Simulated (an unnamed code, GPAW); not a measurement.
# Polarisability and absorbance of two-dimensional HfS2 (model structure)

Aim: how much light one layer of HfS2 (model structure) absorbs, and at which energies. The cell was made here by substitution or stacking, whether or not such a phase is known. The cell is first relaxed with the unnamed code.

Calculated with GPAW 26.7.0; DFT, revPBE, plane-wave PAW (GPAW data sets), scalar-relativistic, RPA, optical limit.

## Step 1: Set-up

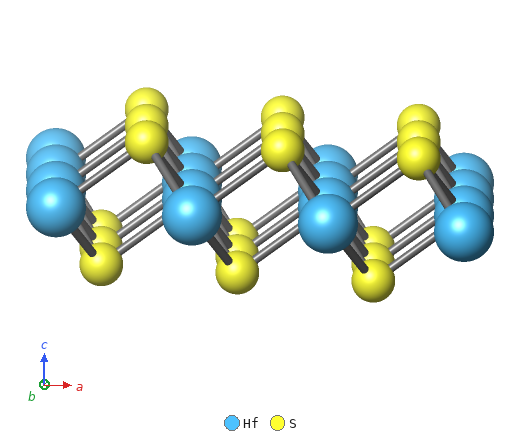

Start, viewed nearly edge on; hafnium blue, sulfur yellow. 3×3×1 cells are drawn. Some periodic images of atoms are drawn too.

The cell holds 3 atoms: 1 Hf and 2 S. Its edges and angles: a = 3.536 Å, b = 3.536 Å, c = 29.703 Å, α = 90.0°, β = 90.0°, γ = 120.0°. All Ti replaced by Hf in a single layer of TiS2. Vacuum lies along c. The height across the vacuum is the one that the program set for its solve, not the one typed.

## Step 2: Relaxation

The structure was built or cut out here, so it is relaxed before any spectrum is computed.

This step: DFT, revPBE, plane-wave PAW, default files, scalar-relativistic, relaxation (unnamed code).

The input, input.yaml:

```yaml
crystal:
  lattice:
    - [3.53649189, 0.0, 0.0]
    - [-1.76824595, 3.06269182, 0.0]
    - [0.0, 0.0, 18.8475]
  atoms:
    - { symbol: Hf, position: [0.0, 0.0, 0.5] }
    - { symbol: S, position: [0.33333333, 0.66666667, 0.42170327] }
    - { symbol: S, position: [0.66666667, 0.33333333, 0.57829673] }
  periodic: [true, true, false]
kpoints:
  mp_grid: { grid: [7, 7, 1] }
scf:
  occupations: { method: fermi_dirac, width: 0.05 }
hamiltonian:
  xc: revpbe
output:
  forces: true
  stress: true
relax:
  f_tol: 0.02
  max_steps: 50
  cell: {}
```

Launch:

```sh
$ dft run input.yaml --threads 1 --pin off --max-ram 4096MiB --backend cpu --events-out ev --progress --plain --runs-dir out
```

Numbers of over 12 decimals in the logs are rounded to 6 here.

Log:

```text
Warning: crystal.periodic: the lattice vector that does not repeat stood 0.000° off the slab's normal, 18.848 Å along it as the deck builds it. The run solves the slab on a vector along the normal, 29.703 Å long, with every atom where it was (on the deck's vector they left 15.90 Å outside them, and the widest stretch free of ions among them is 1.48 Å). A fractional position that the run reports is one of the run's ce [...]
crystal.periodic: the lattice vector that does not repeat stood 0.000° off the slab's normal, 18.848 Å along it as the deck builds it. The run solves the slab on a vector along the normal, 29.703 Å long, with every atom where it was (on the deck's vector they left 15.90 Å outside them, and the widest stretch free of ions among them is 1.48 Å). A fractional position that the run reports is one of the run's cell, which [...]
Engine: dft, aarch64-unknown-linux-gnu
Pseudopotentials: kind: paw
Pseudopotential: Hf, paw, valence charge 26, recommended cutoff 420 eV (normal), Hf.paw
Pseudopotential: S, paw, valence charge 6, recommended cutoff 420 eV (normal), S.paw
Functional definition: revPBE
  parameter kappa = 1.245
  parameter beta = 0.066725
  exchange = pbe_x(kappa = kappa, mu = beta*pi^2/3)
  correlation = pbe_c(beta = beta)
Crystal: 3 atoms, lattice volume = 321.716 Å³
Basis set: ecut = 420 eV, 6249 PW (Γ), exchange–correlation on 48×48×400 points (8 copies of the dense FFT grid, shifted against one another)
Bands: 23, of which v1, the nominal top of the filled ones, is band 19 counted from 1 (18 counted from 0)
Symmetry: 12 space group operations
Space group: P-3m1 (ITA 164), of the structure as read, at distance tolerance 6.9e-5 Å
k-points: 8 of 49
Non-local potential: Hf, projectors of the file, l = 0: 3, l = 1: 2, l = 2: 2, l = 3: 3
Non-local potential: S, projectors of the file, l = 0: 2, l = 1: 2, l = 2: 2
PAW form: soft (Blöchl's): semilocal exchange-correlation on the pseudo side does not see the compensation charge
PAW frozen core: Hf, regenerated for the run's functional, and the local potential with it (the file was generated under x = pbe(κ = 0.804, μ = 0.219515), c = pbe(β = 0.066725))
PAW frozen core: S, regenerated for the run's functional, and the local potential with it (the file was generated under x = pbe(κ = 0.804, μ = 0.219515), c = pbe(β = 0.066725))
PAW one-centre angular grid: Hf, 590 points (default); XC on 64 Gauss nodes
PAW one-centre angular grid: S, 110 points (default); XC on 64 Gauss nodes
Initial density: superposition of atomic densities (neutral atoms: chi_scale 0, normalization atom), corrected by the library's trained network
Initial wavefunctions: pseudopotential atomic-orbital guess
Functional: x = revpbe(κ = 1.245, μ = 0.219515), c = pbe(β = 0.066725)
SCF iter   1: F=—  HF=-17543.977970 eV  |F-HF|=—  |Δ(HF+E_count)|=         —  Δρ=1.09e-3  dr2=7.23e-3  ethr=1.77e-3  ⟨swp⟩=13.5  Hψ=1375  notcnv=0
preconditioner: auto → Resta (q_TF=auto, 1.911 Å⁻¹)  ε∞=1.9  [insulator: Δε(μ)=1.041 eV  Ē_g=11.818 eV  σ=0.050 eV  W_gap=1.00  n_scr=18 (ndim 8)  ℏωp=11.3 eV  f_vac=0.781  D(μ)=0.00/eV (n_scr^D=0)  ε∞_Penn≈1.9  vacuum switching on, ρ_ref=1.0e-2 e/Å³]
SCF iter   2: F=—  HF=-17543.977802 eV  |F-HF|=—  |Δ(HF+E_count)|=   1.68e-4  Δρ=6.36e-4  dr2=1.62e-3  ethr=1.90e-5  ⟨swp⟩=3.9  Hψ=580  notcnv=0
SCF iter   3: F=—  HF=-17543.978021 eV  |F-HF|=—  |Δ(HF+E_count)|=   2.19e-4  Δρ=3.45e-4  dr2=2.33e-4  ethr=4.26e-6  ⟨swp⟩=3.0  Hψ=283  notcnv=0
SCF iter   4: F=—  HF=-17543.978560 eV  |F-HF|=—  |Δ(HF+E_count)|=   5.39e-4  Δρ=9.15e-5  dr2=1.66e-5  ethr=6.12e-7  ⟨swp⟩=3.2  Hψ=415  notcnv=0
SCF iter   5: F=—  HF=-17543.978509 eV  |F-HF|=—  |Δ(HF+E_count)|=   5.12e-5  Δρ=2.23e-5  dr2=1.15e-6  ethr=4.38e-8  ⟨swp⟩=3.1  Hψ=427  notcnv=0
SCF iter   6: F=—  HF=-17543.978510 eV  |F-HF|=—  |Δ(HF+E_count)|=   1.09e-6  Δρ=7.96e-6  dr2=1.57e-7  ethr=3.02e-9  ⟨swp⟩=2.9  Hψ=413  notcnv=0
SCF iter   7: F=-17543.978510 eV  HF=-17543.978510 eV  |F-HF|=1.27e-8  |Δ(HF+E_count)|=   3.30e-7  Δρ=2.63e-6  dr2=2.31e-8  ethr=2.63e-10  ⟨swp⟩=7.0  Hψ=976  notcnv=0
SCF 1 converged in 7 iterations: F = -17543.978510 eV  dr2 = 2.31e-8
  greatest PAW one-centre occupation: 0.999 electrons in one spin orbital (limit 2), on the Hf atom at site 0 (counted from 0), in its partial waves of l = 0
relax step   1: F+E_penalty+E_count = -17543.97851021 eV  Δ(F+E_penalty+E_count) = +0.000e0 eV  max|allowed force component| = 4.326e-1 eV/Å  Δτ_max = 0.0000 Å  P = +5.245 N/m  Ω = 321.716 Å³  fix = [c, alpha, beta]  reactions: c +0.000 N/m  (7 SCF iters, dr2 threshold 1.00e-7 eV, accepted)
Crystal: 3 atoms, lattice volume = 348.917 Å³
Basis set: ecut = 420 eV, 6831 PW (Γ), exchange–correlation on 48×48×400 points (8 copies of the dense FFT grid, shifted against one another)
Initial density: handed on by an earlier stage of this run
Initial wavefunctions: those handed on with the density
iter 1 solved again at ethr=1.78e-4 eV; its pass at ethr=3.10e-3 eV (dr2=6.78e-2 eV) is discarded
SCF iter   1: F=—  HF=-17544.119032 eV  |F-HF|=—  |Δ(HF+E_count)|=         —  Δρ=2.30e-3  dr2=7.12e-2  ethr=1.78e-4  ⟨swp⟩=2.1  Hψ=1514  notcnv=0
preconditioner: auto → none  [insulator: Δε(μ)=1.469 eV  Ē_g=11.684 eV  σ=0.050 eV  W_gap=1.00  n_scr=16 (ndim 8)  ℏωp=10.9 eV  f_vac=0.786  D(μ)=0.00/eV (n_scr^D=0)  ε∞_Penn≈1.9]
SCF iter   2: F=—  HF=-17544.118217 eV  |F-HF|=—  |Δ(HF+E_count)|=   8.15e-4  Δρ=2.30e-3  dr2=7.45e-2  ethr=1.78e-4  ⟨swp⟩=4.2  Hψ=385  notcnv=0
SCF iter   3: F=—  HF=-17544.102859 eV  |F-HF|=—  |Δ(HF+E_count)|=   1.54e-2  Δρ=6.16e-4  dr2=1.51e-3  ethr=1.78e-4  ⟨swp⟩=3.1  Hψ=298  notcnv=0
SCF iter   4: F=—  HF=-17544.103182 eV  |F-HF|=—  |Δ(HF+E_count)|=   3.23e-4  Δρ=2.06e-4  dr2=1.01e-4  ethr=3.97e-6  ⟨swp⟩=3.0  Hψ=415  notcnv=0
SCF iter   5: F=—  HF=-17544.103228 eV  |F-HF|=—  |Δ(HF+E_count)|=   4.58e-5  Δρ=8.24e-5  dr2=1.50e-5  ethr=2.65e-7  ⟨swp⟩=3.1  Hψ=395  notcnv=0
SCF iter   6: F=—  HF=-17544.103233 eV  |F-HF|=—  |Δ(HF+E_count)|=   5.44e-6  Δρ=2.93e-5  dr2=1.64e-6  ethr=3.96e-8  ⟨swp⟩=2.9  Hψ=394  notcnv=0
SCF iter   7: F=-17544.103235 eV  HF=-17544.103235 eV  |F-HF|=3.99e-9  |Δ(HF+E_count)|=   1.64e-6  Δρ=4.84e-6  dr2=4.77e-8  ethr=7.89e-10  ⟨swp⟩=7.6  Hψ=1018  notcnv=0
SCF 2 converged in 7 iterations: F = -17544.103235 eV  dr2 = 4.77e-8
relax step   2: F+E_penalty+E_count = -17544.10323494 eV  Δ(F+E_penalty+E_count) = -1.247e-1 eV  max|allowed force component| = 8.401e-2 eV/Å  Δτ_max = 0.0231 Å  P = -0.258 N/m  Ω = 348.917 Å³  energy of the carried Pulay correction = -8.828e-4 eV  fix = [c, alpha, beta]  reactions: c -0.000 N/m  (7 SCF iters, dr2 threshold 3.00e-7 eV, accepted)
Crystal: 3 atoms, lattice volume = 349.208 Å³
Basis set: ecut = 420 eV, 6855 PW (Γ), exchange–correlation on 48×48×400 points (8 copies of the dense FFT grid, shifted against one another)
iter 1 solved again at ethr=3.39e-6 eV; its pass at ethr=3.10e-3 eV (dr2=1.29e-3 eV) is discarded
SCF iter   1: F=—  HF=-17544.103659 eV  |F-HF|=—  |Δ(HF+E_count)|=         —  Δρ=3.44e-4  dr2=1.41e-3  ethr=3.39e-6  ⟨swp⟩=3.5  Hψ=1175  notcnv=0
preconditioner: auto → none  [insulator: Δε(μ)=1.461 eV  Ē_g=11.698 eV  σ=0.050 eV  W_gap=1.00  n_scr=16 (ndim 8)  ℏωp=10.9 eV  f_vac=0.785  D(μ)=0.00/eV (n_scr^D=0)  ε∞_Penn≈1.9]
SCF iter   2: F=—  HF=-17544.103675 eV  |F-HF|=—  |Δ(HF+E_count)|=   1.66e-5  Δρ=3.31e-4  dr2=1.51e-3  ethr=3.39e-6  ⟨swp⟩=3.4  Hψ=337  notcnv=0
SCF iter   3: F=—  HF=-17544.103352 eV  |F-HF|=—  |Δ(HF+E_count)|=   3.23e-4  Δρ=9.06e-5  dr2=2.63e-5  ethr=3.39e-6  ⟨swp⟩=2.8  Hψ=287  notcnv=0
SCF iter   4: F=—  HF=-17544.103420 eV  |F-HF|=—  |Δ(HF+E_count)|=   6.79e-5  Δρ=2.38e-5  dr2=1.29e-6  ethr=6.92e-8  ⟨swp⟩=3.5  Hψ=423  notcnv=0
SCF iter   5: F=-17544.103420 eV  HF=-17544.103420 eV  |F-HF|=2.88e-8  |Δ(HF+E_count)|=   1.28e-7  Δρ=1.12e-5  dr2=2.30e-7  ethr=7.89e-10  ⟨swp⟩=7.5  Hψ=1064  notcnv=0
SCF 3 converged in 5 iterations: F = -17544.103420 eV  dr2 = 2.30e-7
relax step   3: F+E_penalty+E_count = -17544.10342019 eV  Δ(F+E_penalty+E_count) = -1.852e-4 eV  max|allowed force component| = 6.546e-2 eV/Å  Δτ_max = 0.0140 Å  P = +0.039 N/m  Ω = 349.208 Å³  energy of the carried Pulay correction = -8.918e-4 eV  fix = [c, alpha, beta]  reactions: c +0.000 N/m  (5 SCF iters, dr2 threshold 3.00e-7 eV, accepted)
[...]
relax step   4: F+E_penalty+E_count = -17544.10391629 eV  Δ(F+E_penalty+E_count) = -4.961e-4 eV  max|allowed force component| = 3.315e-4 eV/Å  Δτ_max = 0.0076 Å  P = -0.009 N/m  Ω = 348.447 Å³  energy of the carried Pulay correction = -8.681e-4 eV  fix = [c, alpha, beta]  reactions: c -0.000 N/m  (5 SCF iters, dr2 threshold 2.68e-7 eV, accepted)
Basis set: ecut = 420 eV, 6819 PW (Γ), exchange–correlation on 50×50×400 points (8 copies of the dense FFT grid, shifted against one another)
Initial wavefunctions: pseudopotential atomic-orbital guess (no wavefunctions were taken with the density)
iter 1 solved again at ethr=5.58e-8 eV; its pass at ethr=3.10e-3 eV (dr2=2.12e-5 eV) is discarded
SCF iter   1: F=—  HF=-17544.104854 eV  |F-HF|=—  |Δ(HF+E_count)|=         —  Δρ=3.68e-5  dr2=6.38e-7  ethr=5.58e-8  ⟨swp⟩=6.2  Hψ=2312  notcnv=0
preconditioner: auto → none  [insulator: Δε(μ)=1.444 eV  Ē_g=11.689 eV  σ=0.050 eV  W_gap=1.00  n_scr=16 (ndim 8)  ℏωp=10.9 eV  f_vac=0.784  D(μ)=0.00/eV (n_scr^D=0)  ε∞_Penn≈1.9]
SCF iter   2: F=—  HF=-17544.104837 eV  |F-HF|=—  |Δ(HF+E_count)|=   1.71e-5  Δρ=2.21e-5  dr2=7.94e-7  ethr=1.68e-9  ⟨swp⟩=3.4  Hψ=482  notcnv=0
SCF iter   3: F=—  HF=-17544.104838 eV  |F-HF|=—  |Δ(HF+E_count)|=   1.86e-6  Δρ=1.21e-5  dr2=2.62e-7  ethr=1.68e-9  ⟨swp⟩=2.6  Hψ=374  notcnv=0
SCF iter   4: F=—  HF=-17544.104840 eV  |F-HF|=—  |Δ(HF+E_count)|=   1.19e-6  Δρ=6.58e-6  dr2=8.87e-8  ethr=6.89e-10  ⟨swp⟩=3.2  Hψ=352  notcnv=0
SCF iter   5: F=—  HF=-17544.104840 eV  |F-HF|=—  |Δ(HF+E_count)|=   5.75e-7  Δρ=2.91e-6  dr2=7.74e-9  ethr=2.33e-10  ⟨swp⟩=2.9  Hψ=326  notcnv=0
SCF iter   6: F=—  HF=-17544.104840 eV  |F-HF|=—  |Δ(HF+E_count)|=   2.24e-7  Δρ=7.92e-7  dr2=5.56e-10  ethr=2.04e-11  ⟨swp⟩=3.0  Hψ=377  notcnv=0
SCF iter   7: F=-17544.104840 eV  HF=-17544.104840 eV  |F-HF|=1.29e-9  |Δ(HF+E_count)|=   3.47e-8  Δρ=1.08e-7  dr2=1.34e-11  ethr=1.00e-12  ⟨swp⟩=8.1  Hψ=1551  notcnv=0
SCF 5 converged in 7 iterations: F = -17544.104840 eV  dr2 = 1.34e-11
relax step   5: F+E_penalty+E_count = -17544.10484043 eV  Δ(F+E_penalty+E_count) = -9.241e-4 eV  max|allowed force component| = 8.544e-4 eV/Å  Δτ_max = 0.0000 Å  P = -0.006 N/m  Ω = 348.447 Å³  fix = [c, alpha, beta]  reactions: c -0.000 N/m  stress off target by 6.33e-3 N/m on what of the cell is left free  SCF on the basis re-selected at this cell (its energy is not comparable with the rows above)  (7 SCF iters)
basis re-selected at this cell: Δ(F+E_penalty+E_count) = -9.241e-4 eV, ΔP = +0.003 N/m vs the last step (what re-selecting the basis moved, of the pressure what is left beyond the Pulay correction that the steps carried, after the strain that the cell walked since its last selection, with what the two solves' SCF thresholds leave and, on support functions, any second-order correction that the steps lacked; it is no measure of the basis error at this ecutwfc). The dense FFT grid was sized anew with the basis: this SCF ran on 25×25×200 points, the steps before it on 24×24×200, so part of this shift can come from that change (see relax.cell in the input reference). [rest of the remark cut]
SCF converged after 7 iterations
Free energy (F): -17544.104840 eV
Harris-Foulkes:  -17544.104840 eV  (|F-HF|=1.29e-9)
Internal energy: -17544.104840 eV  (E = F + TS)
E sigma→0 (E₀):  -17544.104840 eV
Entropy (-TS):   -0.000000 eV (-0.000 meV/atom)
Fermi energy:    -5.695390 eV
--- Per-component energies (eV) ---
  E_band       = -791.010169
  E_kinetic    = 631.829917
  E_local      = -76915.374703  (includes V_loc(G=0)·N_el)
  E_nonlocal   = -1188.977877
  E_hartree    = 37851.727772
  E_xc         = -493.928852
  E_vxc        = -439.416534  (∫ρ·V_xc dr)
  E_paw        = -8140.142213  (= ΣΔE_a)
  E_vpaw       = 1417.473853  (= ΣTr[D̂ρ^β])
  E_aug_tail   = 0.000002  (compensation charges beyond the density's cutoff)
  E_ewald      = 30710.948310
  E_core_change = -0.187197  (= ΣΔE_core)
  E_smearing   = -0.000000  (= −TS)
  E_closure    = -0.000000  (closes the sum)
  Σ components = -17544.104840   (vs F -17544.104840, Δ=0.00e0)
--- Forces (eV/Å), atoms counted from 1 ---
  atom   1  Hf    -0.00000000     0.00000000     0.00000000
  atom   2  S      0.00000000    -0.00000000     0.00085441
  atom   3  S     -0.00000000     0.00000000    -0.00085441
  max |Σ_I F_I| component: 1.85e-17 eV/Å
--- 2D stress c σ (N/m, compression-positive) ---
       -0.006332      -0.000000       0.000000
       -0.000000      -0.006332       0.000000
        0.000000       0.000000      -0.000000
  P = ½ c Tr σ = -0.0063 N/m
--- Relaxed structure (4 steps of the walk, 4 accepted, 1 SCFs on fresh bases) ---
  F+E_penalty+E_count = -17544.10484043 eV   max|allowed force component| = 8.544e-4 eV/Å   (the final SCF, on the basis selected at the relaxed cell)
  cell:  # Å, volume = 348.4470 Å³
    - [3.680480, 3.004285232512745e-9, 0]
    - [-1.840240, 3.187389, 0]
    - [0, 0, 29.702790]
  atoms:
    - { symbol: Hf, position: [0, 0, 0.317268] }
    - { symbol: S, position: [0.333333, 0.666667, 0.268578] }
    - { symbol: S, position: [0.666667, 0.333333, 0.365958] }
```

The job ended after 15 s (1 thread of Arm Neoverse V2, shared host; peak memory 0.48 GiB).

With the open boundary the program solves in a cell lengthened to 29.7 Å along the normal; volumes below are of that cell.

The steps of the relaxation:

```csv
step,energy less that of the first step (eV),largest force component (eV/Å),volume (Å³)
1,0.0000,0.4326,321.72
2,-0.1247,0.0840,348.92
3,-0.1249,0.0655,349.21
4,-0.1254,0.0003,348.45
5*,-0.1263,0.0009,348.45
```

Relaxation steps marked * repeat the geometry before them on a plane-wave basis chosen anew for their cell, so energy and pressure can jump there.

The run keeps the 12 symmetry operations that it works with, so distortions that break them were not tested.

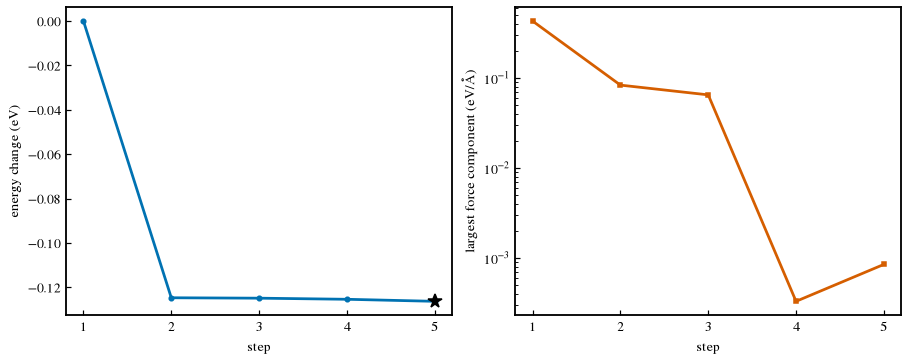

Energy and largest force along the relaxation. Stars mark steps on a basis chosen anew.

```csv
cell as run,before,after,change
a (Å),3.536,3.680,+4.1 %
b (Å),3.536,3.680,+4.1 %
```

The atoms that moved most (Å, along periodic axes as changes of fractional coordinates times the final cell, across vacuum about the mean position):

```csv
atom,dx,dy,dz,length
S3,0.000,0.000,-0.029,0.029
S2,0.000,0.000,0.029,0.029
```

Final coordinates:

```
Hf S
1.0
     3.68048    0.00000    0.00000
    -1.84024    3.18739    0.00000
     0.00000    0.00000   29.70279
Hf S
1 2
Direct
  0.00000 0.00000 0.31727
  0.33333 0.66667 0.26858
  0.66667 0.33333 0.36596
```

The relaxation ends with a largest force component of 8.5e-4 eV/Å.

[end of part 1 of 2]

[Machine, clock and banner lines and Python warnings are left out of the logs.]

[Logs are printed without paths, hosts, clocks, repeated set-up lines and the standing remarks that a program may print on its own settings, such as how far it seeks lower states.]

[Hosts, paths, dates, database ids (printed as entryN), source tags and the programs' standing remarks are cut or masked in the printed files.]
